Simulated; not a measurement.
## Charge state +1 of H_i (4-fold void) in MgS (F-43m)

Wanted: the geometry of H_i (4-fold void) at charge +1 in MgS (F-43m), and the states that it brings. We take a cell of 90 host atoms with 1 H put in.

Method: plane-wave PAW DFT, PBEsol; relaxation and single points of a defect supercell at fixed charge in a uniform background.

**1. The structure**

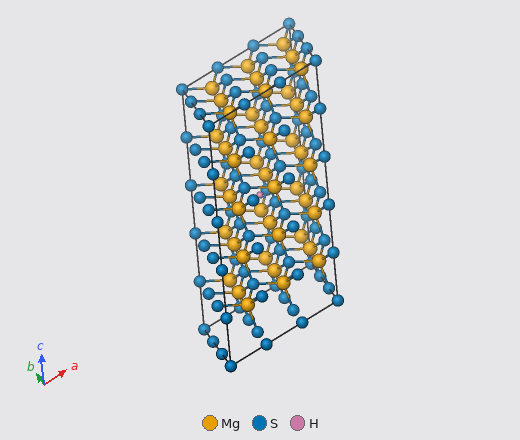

The cell as given, slightly off an axis (magnesium orange, sulfur blue, hydrogen pink). Bonds to atoms that aren't drawn are left out. Some periodic images of atoms are drawn too.

The cell holds 91 atoms: 45 Mg, 45 S and 1 H. Cell: a = 11.989 Å, b = 11.989 Å, c = 19.981 Å, α = 60.0°, β = 60.0°, γ = 60.0°. It derives from MgS (space group F-43m). Nearest the centre at fractional (0.250, 0.583, 0.550): H91 at 0.00 Å, Mg47 at 2.45 Å, Mg55 at 2.45 Å, Mg27 at 2.45 Å, Mg57 at 2.45 Å, S46 at 2.83 Å, S18 at 2.83 Å, S48 at 2.83 Å. The cell carries charge +1.

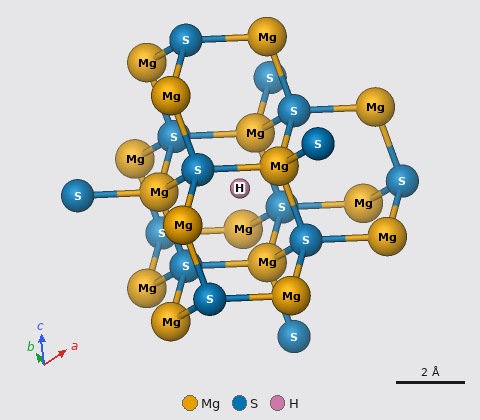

The atoms within 5 Å of the centre.

The host's dielectric constants go in as inputs: 4.14 for the electrons alone, 6.69 with the ions, from a response run on this crystal (DFPT, PBEsol) at that run's own cell.

The cell's shortest repeat is 12.0 Å.

**2. Geometry, PBEsol**

Each atom starts 0.03 Å or so off its site in a random direction: a symmetric start keeps its symmetry, and would miss off-centre moves and Jahn–Teller distortions. Forces are taken at the zone centre alone. The cell holds 1 electron fewer than the neutral one, with a uniform background that keeps it neutral on the whole.

Input file qp1.relax_smeared/input.yaml:

```yaml
crystal:
  lattice:
    - [0.0, 2.8257662, 2.8257662]
    - [2.8257662, 0.0, 2.8257662]
    - [2.8257662, 2.8257662, 0.0]
  atoms:
    - { symbol: Mg, position: [0.0, 0.0, 0.0] }
    - { symbol: S, position: [0.25, 0.25, 0.25] }
  supercell: [3, 3, 5]
  defects: [{ interstitial: { symbol: H, position: [0.25, 0.583333, 0.55] } }]
total_charge: 1
basis:
  ecutwfc: 420
  xc_grid: 2
hamiltonian:
  xc: pbesol
kpoints:
  mp_grid: { grid: [1, 1, 1] }
scf:
  occupations: { method: fermi_dirac, width: 0.01 }
  max_iter: 60
output:
  forces: true
  charged_corrections: { epsilon: 4.14, static_epsilon: 6.69 }
relax:
  f_tol: 0.01
  max_steps: 80
  random_displacement: { amplitude: 0.03, seed: 7 }
checkpoint:
  write: "../qp1.relax_smeared.run"
  compress: false
  write_wavefunctions: true
  write_every: 100000
```

Run with:

```sh
$ dft run input.yaml --threads 4 --pin off --max-ram 7536MiB --backend cpu --events-out ev --progress --plain --runs-dir out
```

Numbers of over 12 decimals in the logs are rounded to 6 here.

Output:

```text
[... repeated set-up lines and file paths are left out, and long positions are rounded to six places ...]
Engine: dft, x86_64-unknown-linux-gnu
Pseudopotentials: kind: paw
Pseudopotential: Mg, paw, valence charge 10, recommended cutoff 420 eV (normal), Mg.paw
Pseudopotential: S, paw, valence charge 6, recommended cutoff 420 eV (normal), S.paw
Pseudopotential: H, paw, valence charge 1, recommended cutoff 420 eV (normal), H.paw
Functional definition: PBEsol
  exchange = pbesol_x
  correlation = pbesol_c
Crystal: 91 atoms, lattice volume = 2030.725 Å³
Basis set: ecut = 420 eV, 39527 PW (Γ), exchange–correlation on 162×162×270 points (8 copies of the dense FFT grid, shifted against one another)
Bands: 451, of which v1, the nominal top of the filled ones, is band 360 counted from 1 (359 counted from 0)
Symmetry: 1 space group operations
k-points: 1
Non-local potential: Mg, projectors of the file, l = 0: 3, l = 1: 2, l = 2: 1
Non-local potential: S, projectors of the file, l = 0: 2, l = 1: 2, l = 2: 2
Non-local potential: H, projectors of the file, l = 0: 2, l = 1: 1
PAW form: soft (Blöchl's): semilocal exchange-correlation on the pseudo side does not see the compensation charge
PAW frozen core: Mg, regenerated for the run's functional, and the local potential with it (the file was generated under x = pbe(κ = 0.804, μ = 0.219515), c = pbe(β = 0.066725))
PAW frozen core: S, regenerated for the run's functional, and the local potential with it (the file was generated under x = pbe(κ = 0.804, μ = 0.219515), c = pbe(β = 0.066725))
PAW one-centre angular grid: Mg, 110 points (default); XC on 64 Gauss nodes
PAW one-centre angular grid: S, 110 points (default); XC on 64 Gauss nodes
PAW one-centre angular grid: H, 110 points (default); XC on 64 Gauss nodes
Initial density: superposition of atomic densities (neutral atoms scaled as one to the charged cell's electrons: chi_scale 0, normalization atom), corrected by the library's trained network
Initial wavefunctions: pseudopotential atomic-orbital guess
Functional: x = pbesol(κ = 0.804, μ = 0.123457), c = pbesol(β = 0.046)
SCF iter   1: F=—  HF=-126005.495283 eV  |F-HF|=—  |Δ(HF+E_count)|=         —  Δρ=1.06e-2  dr2=7.17e0  ethr=1.77e-3  ⟨swp⟩=6.0  Hψ=1685  notcnv=0  defer=33
preconditioner: auto → Resta (q_TF=auto, 2.295 Å⁻¹)  ε∞=3.6  [insulator: Δε(μ)=1.828 eV  Ē_g=9.655 eV  σ=0.010 eV  W_gap=1.00  n_scr=418 (ndim 8)  ℏωp=15.6 eV  f_vac=0.018  D(μ)=0.00/eV (n_scr^D=0)  ε∞_Penn≈3.6]
SCF iter   2: F=—  HF=-126003.794810 eV  |F-HF|=—  |Δ(HF+E_count)|=    1.70e0  Δρ=3.55e-3  dr2=7.78e-1  ethr=9.95e-4  ⟨swp⟩=3.0  Hψ=661  notcnv=0  defer=83
SCF iter   3: F=—  HF=-126003.805644 eV  |F-HF|=—  |Δ(HF+E_count)|=   1.08e-2  Δρ=1.14e-2  dr2=1.00e1  ethr=1.08e-4  ⟨swp⟩=3.0  Hψ=706  notcnv=0  defer=85  recentre
SCF iter   4: F=—  HF=-126003.789279 eV  |F-HF|=—  |Δ(HF+E_count)|=   1.64e-2  Δρ=3.37e-3  dr2=9.32e-1  ethr=1.08e-4  ⟨swp⟩=3.0  Hψ=665  notcnv=0  defer=85
SCF iter   5: F=—  HF=-126003.708176 eV  |F-HF|=—  |Δ(HF+E_count)|=   8.11e-2  Δρ=2.68e-3  dr2=6.46e-1  ethr=1.08e-4  ⟨swp⟩=2.0  Hψ=655  notcnv=0  defer=85
SCF iter   6: F=—  HF=-126003.642462 eV  |F-HF|=—  |Δ(HF+E_count)|=   6.57e-2  Δρ=2.09e-3  dr2=3.73e-1  ethr=8.97e-5  ⟨swp⟩=2.0  Hψ=372  notcnv=0  defer=85
SCF iter   7: F=—  HF=-126003.605114 eV  |F-HF|=—  |Δ(HF+E_count)|=   3.73e-2  Δρ=1.54e-3  dr2=2.04e-1  ethr=5.18e-5  ⟨swp⟩=2.0  Hψ=523  notcnv=0  defer=85
SCF iter   8: F=—  HF=-126003.620797 eV  |F-HF|=—  |Δ(HF+E_count)|=   1.57e-2  Δρ=8.00e-3  dr2=5.04e0  ethr=2.84e-5  ⟨swp⟩=3.0  Hψ=511  notcnv=0  defer=85  recentre
SCF iter   9: F=—  HF=-126003.595220 eV  |F-HF|=—  |Δ(HF+E_count)|=   2.56e-2  Δρ=1.40e-3  dr2=1.58e-1  ethr=2.84e-5  ⟨swp⟩=3.0  Hψ=661  notcnv=0  defer=85
SCF iter  10: F=—  HF=-126003.584564 eV  |F-HF|=—  |Δ(HF+E_count)|=   1.07e-2  Δρ=8.46e-4  dr2=6.03e-2  ethr=2.19e-5  ⟨swp⟩=2.0  Hψ=367  notcnv=0  defer=85
SCF iter  11: F=—  HF=-126003.611797 eV  |F-HF|=—  |Δ(HF+E_count)|=   2.72e-2  Δρ=7.06e-3  dr2=4.07e0  ethr=8.37e-6  ⟨swp⟩=3.0  Hψ=511  notcnv=0  defer=85  recentre
SCF iter  12: F=—  HF=-126003.583047 eV  |F-HF|=—  |Δ(HF+E_count)|=   2.87e-2  Δρ=5.99e-4  dr2=3.02e-2  ethr=8.37e-6  ⟨swp⟩=2.0  Hψ=507  notcnv=0  defer=85
SCF iter  13: F=—  HF=-126003.582063 eV  |F-HF|=—  |Δ(HF+E_count)|=   9.84e-4  Δρ=1.10e-4  dr2=8.23e-4  ethr=4.19e-6  ⟨swp⟩=1.0  Hψ=519  notcnv=0  defer=85
SCF iter  14: F=—  HF=-126003.583177 eV  |F-HF|=—  |Δ(HF+E_count)|=   1.11e-3  Δρ=2.14e-4  dr2=3.69e-3  ethr=1.14e-7  ⟨swp⟩=2.0  Hψ=367  notcnv=0  defer=85
SCF iter  15: F=—  HF=-126003.583119 eV  |F-HF|=—  |Δ(HF+E_count)|=   5.74e-5  Δρ=1.30e-4  dr2=1.37e-3  ethr=1.14e-7  ⟨swp⟩=1.0  Hψ=366  notcnv=0  defer=85
SCF iter  16: F=—  HF=-126003.583087 eV  |F-HF|=—  |Δ(HF+E_count)|=   3.18e-5  Δρ=1.08e-5  dr2=1.06e-5  ethr=1.14e-7  ⟨swp⟩=1.0  Hψ=366  notcnv=0  defer=85
SCF iter  17: F=—  HF=-126003.583087 eV  |F-HF|=—  |Δ(HF+E_count)|=   3.55e-8  Δρ=1.22e-5  dr2=1.21e-5  ethr=1.47e-9  ⟨swp⟩=1.0  Hψ=366  notcnv=0  defer=85
SCF iter  18: F=—  HF=-126003.583087 eV  |F-HF|=—  |Δ(HF+E_count)|=   4.86e-9  Δρ=1.21e-5  dr2=1.23e-5  ethr=1.47e-9  ⟨swp⟩=1.0  Hψ=366  notcnv=0  defer=85
SCF iter  19: F=-126003.583086 eV  HF=-126003.583087 eV  |F-HF|=8.94e-7  |Δ(HF+E_count)|=   2.55e-7  Δρ=3.39e-6  dr2=9.97e-7  ethr=3.47e-10  ⟨swp⟩=2.0  Hψ=1001  notcnv=0
SCF 1 converged in 19 iterations: F = -126003.583086 eV  dr2 = 9.97e-7
  greatest PAW one-centre occupation: 1.000 electrons in one spin orbital (limit 2), on the Mg atom at site 2 (counted from 0), in its partial waves of l = 0
relax step   1: F+E_penalty+E_count = -126003.58308634 eV  Δ(F+E_penalty+E_count) = +0.000e0 eV  max|allowed force component| = 4.734e-1 eV/Å  Δτ_max = 0.0000 Å  (19 SCF iters, dr2 threshold 2.50e-6 eV, accepted)
[... the SCF cycles and remarks between the steps are left out from here to the last step ...]
relax step   2: F+E_penalty+E_count = -126003.94950447 eV  Δ(F+E_penalty+E_count) = -3.664e-1 eV  max|allowed force component| = 2.940e-1 eV/Å  Δτ_max = 0.0838 Å  (9 SCF iters, dr2 threshold 1.40e-5 eV, accepted)
relax step   3: F+E_penalty+E_count = -126004.14821536 eV  Δ(F+E_penalty+E_count) = -1.987e-1 eV  max|allowed force component| = 5.024e-1 eV/Å  Δτ_max = 0.1924 Å  (6 SCF iters, dr2 threshold 5.40e-6 eV, accepted)
relax step   4: F+E_penalty+E_count = -126004.36070415 eV  Δ(F+E_penalty+E_count) = -2.125e-1 eV  max|allowed force component| = 7.773e-1 eV/Å  Δτ_max = 0.1955 Å  (5 SCF iters, dr2 threshold 9.73e-5 eV, accepted)
[...]
relax step   8: F+E_penalty+E_count = -126005.72965442 eV  Δ(F+E_penalty+E_count) = -4.461e-1 eV  max|allowed force component| = 1.534e0 eV/Å  Δτ_max = 0.1953 Å  (5 SCF iters, dr2 threshold 1.00e-4 eV, accepted)
relax step   9: F+E_penalty+E_count = -126006.15110139 eV  Δ(F+E_penalty+E_count) = -4.214e-1 eV  max|allowed force component| = 7.123e-1 eV/Å  Δτ_max = 0.1952 Å  (5 SCF iters, dr2 threshold 1.00e-4 eV, accepted)
relax step  10: F+E_penalty+E_count = -126006.32543347 eV  Δ(F+E_penalty+E_count) = -1.743e-1 eV  max|allowed force component| = 1.870e0 eV/Å  Δτ_max = 0.1950 Å  (5 SCF iters, dr2 threshold 1.00e-4 eV, accepted)
relax step  11: F+E_penalty+E_count = -126006.45677575 eV  Δ(F+E_penalty+E_count) = -1.313e-1 eV  max|allowed force component| = 2.515e-1 eV/Å  Δτ_max = 0.1949 Å  (5 SCF iters, dr2 threshold 1.00e-4 eV, accepted)
relax step  12: F+E_penalty+E_count = -126006.50853732 eV  Δ(F+E_penalty+E_count) = -5.176e-2 eV  max|allowed force component| = 8.276e-2 eV/Å  Δτ_max = 0.2000 Å  (5 SCF iters, dr2 threshold 3.95e-6 eV, accepted)
relax step  13: F+E_penalty+E_count = -126006.51361244 eV  Δ(F+E_penalty+E_count) = -5.075e-3 eV  max|allowed force component| = 6.664e-2 eV/Å  Δτ_max = 0.1257 Å  (6 SCF iters, dr2 threshold 4.28e-7 eV, accepted)
relax step  14: F+E_penalty+E_count = -126006.51580183 eV  Δ(F+E_penalty+E_count) = -2.189e-3 eV  max|allowed force component| = 4.610e-2 eV/Å  Δτ_max = 0.0443 Å  (5 SCF iters, dr2 threshold 4.81e-7 eV, accepted)
relax step  15: F+E_penalty+E_count = -126006.51732648 eV  Δ(F+E_penalty+E_count) = -1.525e-3 eV  max|allowed force component| = 6.028e-2 eV/Å  Δτ_max = 0.0618 Å  (5 SCF iters, dr2 threshold 1.02e-6 eV, accepted)
relax step  16: F+E_penalty+E_count = -126006.51879532 eV  Δ(F+E_penalty+E_count) = -1.469e-3 eV  max|allowed force component| = 2.330e-2 eV/Å  Δτ_max = 0.0504 Å  (5 SCF iters, dr2 threshold 1.74e-6 eV, accepted)
relax step  17: F+E_penalty+E_count = -126006.51918364 eV  Δ(F+E_penalty+E_count) = -3.883e-4 eV  max|allowed force component| = 1.911e-2 eV/Å  Δτ_max = 0.0376 Å  (6 SCF iters, accepted)
relax step  18: F+E_penalty+E_count = -126006.51953368 eV  Δ(F+E_penalty+E_count) = -3.500e-4 eV  max|allowed force component| = 2.971e-2 eV/Å  Δτ_max = 0.0270 Å  (5 SCF iters, accepted)
relax step  19: F+E_penalty+E_count = -126006.51969074 eV  Δ(F+E_penalty+E_count) = -1.571e-4 eV  max|allowed force component| = 2.238e-2 eV/Å  Δτ_max = 0.0105 Å  (4 SCF iters, dr2 threshold 5.94e-7 eV, accepted)
relax step  20: F+E_penalty+E_count = -126006.51971438 eV  Δ(F+E_penalty+E_count) = -2.365e-5 eV  max|allowed force component| = 1.888e-2 eV/Å  Δτ_max = 0.0087 Å  (4 SCF iters, dr2 threshold 2.84e-7 eV, accepted)
relax step  21: F+E_penalty+E_count = -126006.51978863 eV  Δ(F+E_penalty+E_count) = -7.425e-5 eV  max|allowed force component| = 1.054e-2 eV/Å  Δτ_max = 0.0174 Å  (5 SCF iters, dr2 threshold 2.02e-7 eV, accepted)
SCF iter   1: F=—  HF=-126006.518845 eV  |F-HF|=—  |Δ(HF+E_count)|=         —  Δρ=1.14e-4  dr2=1.47e-4  ethr=2.28e-7  ⟨swp⟩=6.0  Hψ=1258  notcnv=0  defer=69
SCF iter   2: F=—  HF=-126006.518773 eV  |F-HF|=—  |Δ(HF+E_count)|=   7.22e-5  Δρ=6.00e-5  dr2=3.92e-5  ethr=2.04e-8  ⟨swp⟩=2.0  Hψ=767  notcnv=0  defer=69
SCF iter   3: F=—  HF=-126006.519815 eV  |F-HF|=—  |Δ(HF+E_count)|=   1.04e-3  Δρ=6.04e-6  dr2=9.27e-7  ethr=5.45e-9  ⟨swp⟩=3.0  Hψ=935  notcnv=0  defer=69
SCF iter   4: F=—  HF=-126006.519815 eV  |F-HF|=—  |Δ(HF+E_count)|=   1.57e-7  Δρ=1.84e-6  dr2=1.04e-7  ethr=1.39e-11  ⟨swp⟩=5.0  Hψ=1491  notcnv=0
SCF iter   5: F=-126006.519815 eV  HF=-126006.519815 eV  |F-HF|=8.29e-10  |Δ(HF+E_count)|=   2.91e-8  Δρ=4.00e-7  dr2=5.61e-9  ethr=1.39e-11  ⟨swp⟩=4.0  Hψ=1224  notcnv=0
SCF 22 converged in 5 iterations: F = -126006.519815 eV  dr2 = 5.61e-9
relax step  22: F+E_penalty+E_count = -126006.51981517 eV  Δ(F+E_penalty+E_count) = -2.654e-5 eV  max|allowed force component| = 5.511e-3 eV/Å  Δτ_max = 0.0101 Å  (5 SCF iters, accepted)
NSCF: frozen V_eff on 1 k-points
the band table was solved once a step of the walk had ended and its energy, with any forces and stress, was formed, with the checks that follow a solve (1677 applications of the Hamiltonian). They found nothing against the state; [...]
SCF converged after 5 iterations
Free energy (F): -126006.519815 eV
Harris-Foulkes:  -126006.519815 eV  (|F-HF|=8.29e-10)
Internal energy: -126006.519815 eV  (E = F + TS)
E sigma→0 (E₀):  -126006.519815 eV
Fermi energy:    4.805556 eV
--- Per-component energies (eV) ---
  E_band       = -16568.500177
  E_kinetic    = 8288.003887
  E_local      = -84723.171987  (includes V_loc(G=0)·N_el)
  E_nonlocal   = 5598.772544
  E_hartree    = 30672.951377
  E_xc         = -5654.550859
  E_vxc        = -5655.892799  (∫ρ·V_xc dr)
  E_paw        = -38942.865945  (= ΣΔE_a)
  E_vpaw       = -1422.114462  (= ΣTr[D̂ρ^β])
  E_aug_tail   = -0.001196  (compensation charges beyond the density's cutoff)
  E_ewald      = -41251.094156
  E_core_change = 5.436521  (= ΣΔE_core)
  E_smearing   = -0.000000  (= −TS)
  E_closure    = 0.000000  (closes the sum)
  E_deformation_potential = 10.547283  (in the stress; not in F)
  Σ components = -126006.519815   (vs F -126006.519815, Δ=0.00e0)
--- Forces (eV/Å), atoms counted from 1 ---
  atom   1  Mg    -0.00001297     0.00023643    -0.00018296
  atom   2  S     -0.00003433     0.00035224     0.00018650
  [... 15 atoms left out ...]
  atom  18  S      0.00039520     0.00004987     0.00076722
  [... 7 atoms left out ...]
  atom  26  S     -0.00063439     0.00130262     0.00004083
  atom  27  Mg     0.00010448     0.00008078    -0.00002250
  [... 18 atoms left out ...]
  atom  46  S      0.00551132    -0.00018552    -0.00399727
  atom  47  Mg     0.00001843    -0.00156940     0.00061136
  atom  48  S      0.00010026    -0.00103949    -0.00024903
  [... 6 atoms left out ...]
  atom  55  Mg     0.00129661    -0.00150343     0.00106833
  atom  56  S     -0.00023798    -0.00015679    -0.00106321
  atom  57  Mg    -0.00003548     0.00030029     0.00017770
  [... 33 atoms left out ...]
  atom  91  H     -0.00452749     0.00262748     0.00410224
  max |Σ_I F_I| component: 1.03e-5 eV/Å
--- Charged-cell corrections in eV (Makov–Payne, q = +1.000 e, ε = 6.690) ---
  F (periodic)     = -126006.519815  (uncorrected; the corrections below are reported, never added to it)
  E_corr1          = +0.230538  (monopole, q²α_M/2εL)
  F Makov-Payne    = -126006.289278  (F + E_corr1; no measured alignment; for a localised charge, not one spread in a band: unchecked)
  no potential alignment in this run, which stands beside a crystal: run the host's input off dft write-host-input, and read the two finished runs by dft place-levels (neither reads a slab, a wire or a sheet, whose cell leaves a vacuum)
--- Band table (eV) ---
  k-point 0: bands = ["-70.9913", "-70.6103", "-70.5461", "-70.5444", [... 443 left out ...] "10.8349", "10.8393", "10.8481", "10.8599"]
--- Relaxed structure (22 steps of the walk, 22 accepted, 0 SCFs on fresh bases) ---
  F+E_penalty+E_count = -126006.51981517 eV   max|allowed force component| = 5.511e-3 eV/Å
  atoms:
    - { symbol: Mg, position: [-0.000622, 0.001965, 0.000346] }
    - { symbol: S, position: [0.083119, 0.085422, 0.049971] }
    [... 15 atoms left out ...]
    - { symbol: S, position: [0.085899, 0.417938, 0.649119] }
    [... 7 atoms left out ...]
    - { symbol: S, position: [0.081832, 0.750930, 0.451277] }
    - { symbol: Mg, position: [-0.000863, 0.668906, 0.602072] }
    [... 18 atoms left out ...]
    - { symbol: S, position: [0.386433, 0.427666, 0.457266] }
    - { symbol: Mg, position: [0.332965, 0.322921, 0.614852] }
    - { symbol: S, position: [0.418967, 0.418792, 0.651984] }
    [... 6 atoms left out ...]
    - { symbol: Mg, position: [0.328948, 0.686821, 0.395594] }
    - { symbol: S, position: [0.417011, 0.752056, 0.451052] }
    - { symbol: Mg, position: [0.332571, 0.668886, 0.601560] }
    [... 33 atoms left out ...]
    - { symbol: H, position: [0.247570, 0.463342, 0.498082] }
```

Run time: 1.8 min. Hardware: 4 threads of AMD EPYC 9R45, shared host; peak memory 2.9 GiB.

Relaxation path:

| step | energy less that of the first step (eV) | largest force component (eV/Å) |
| --- | --- | --- |
| 1 | 0.0000 | 0.4734 |
| 2 | -0.3664 | 0.2940 |
| 3 | -0.5651 | 0.5024 |
| 4 | -0.7776 | 0.7773 |
| 5 | -1.0602 | 0.9720 |
| 6 | -1.3754 | 1.1209 |
| 7 | -1.7005 | 1.2684 |
| 8 | -2.1466 | 1.5345 |
| 9 | -2.5680 | 0.7123 |
| 10 | -2.7423 | 1.8699 |
| 11 | -2.8737 | 0.2515 |
| 12 | -2.9255 | 0.0828 |
| 13 | -2.9305 | 0.0666 |
| 14 | -2.9327 | 0.0461 |
| 15 | -2.9342 | 0.0603 |
| 16 | -2.9357 | 0.0233 |
| 17 | -2.9361 | 0.0191 |
| 18 | -2.9364 | 0.0297 |
| 19 | -2.9366 | 0.0224 |
| 20 | -2.9366 | 0.0189 |
| 21 | -2.9367 | 0.0105 |
| 22 | -2.9367 | 0.0055 |

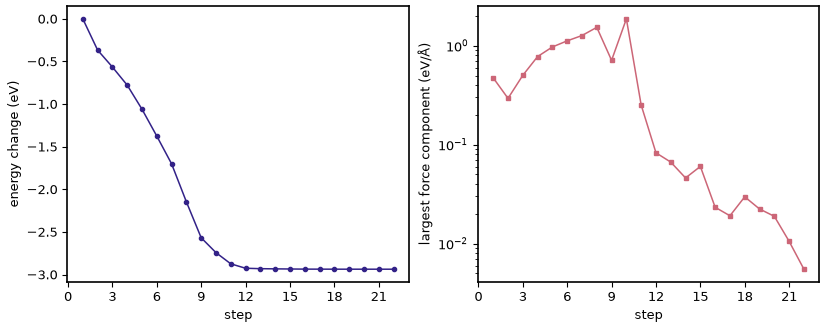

Energy and largest force along the relaxation.

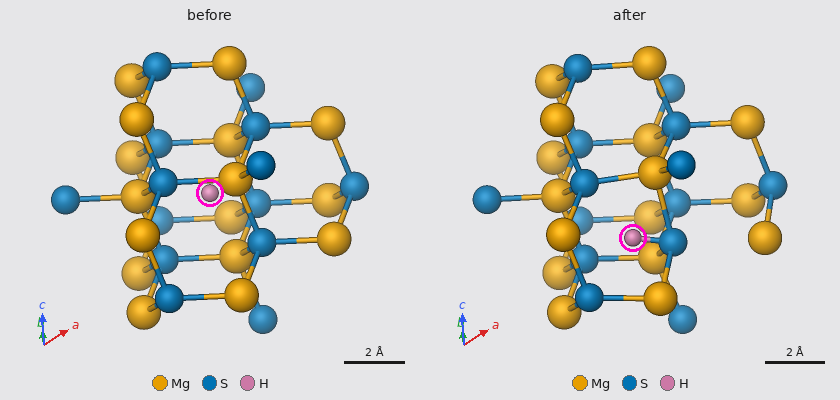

Before and after: the atoms that start within 5 Å of the centre. H91, which moves most, is ringed if it is among them.

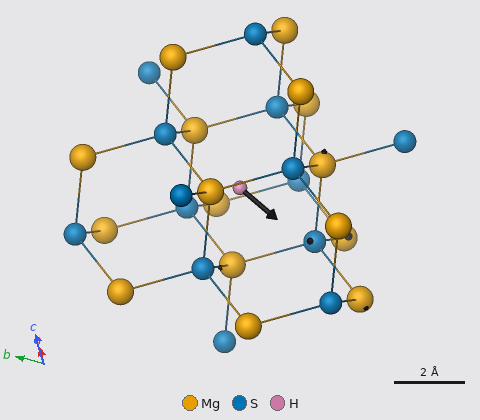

Displacements in the relaxation from the typed sites near the centre, scaled, the mean shift taken out; the longest in the cell stands for 2.17 Å.

The atoms that moved most (Å, from the sites as typed, ahead of the random displacement, the mean shift of all atoms taken out):

| atom | dx | dy | dz | length |
| --- | --- | --- | --- | --- |
| H91 | -1.753 | -0.752 | -1.037 | 2.171 |
| Mg75 | -0.208 | 0.248 | 0.240 | 0.403 |
| S46 | 0.194 | -0.152 | -0.163 | 0.295 |
| Mg47 | 0.120 | 0.209 | -0.091 | 0.257 |
| Mg55 | 0.107 | -0.098 | 0.134 | 0.197 |
| Mg45 | -0.102 | -0.097 | -0.075 | 0.159 |
| S48 | 0.044 | 0.049 | 0.038 | 0.076 |
| Mg77 | 0.036 | 0.061 | 0.004 | 0.071 |

The largest force component ends at 0.0055 eV/Å, within the tolerance of 0.01 eV/Å. The energy fell by 2.94 eV, counted from the randomly displaced start.

Neighbours of H91 at the end:

| atom | distance (Å) |
| --- | --- |
| S46 | 1.378 |
| Mg47 | 2.462 |
| S18 | 2.593 |
| Mg55 | 2.730 |
| Mg45 | 2.733 |
| S26 | 2.914 |
| S16 | 2.919 |
| Mg27 | 3.295 |
| Mg17 | 3.299 |

Among the atoms that came to bonding distance: S46–H91 1.38 Å (from 2.83).

(Part 1 of 2 ends here.)

[Logs are printed without paths, hosts, clocks, repeated set-up lines and the standing remarks that a program may print on its own settings, such as how far it seeks lower states.]

[Hosts, paths, dates, database ids (printed as entryN), source tags and the programs' standing remarks are cut or masked in the printed files.]

[A defect's name tells the site on which it was built; relaxed atoms can leave that site.]

[For some hosts the program warned that the k-mesh of the response run may be too coarse for force constants and the static dielectric constant; such warnings are not shown here.]
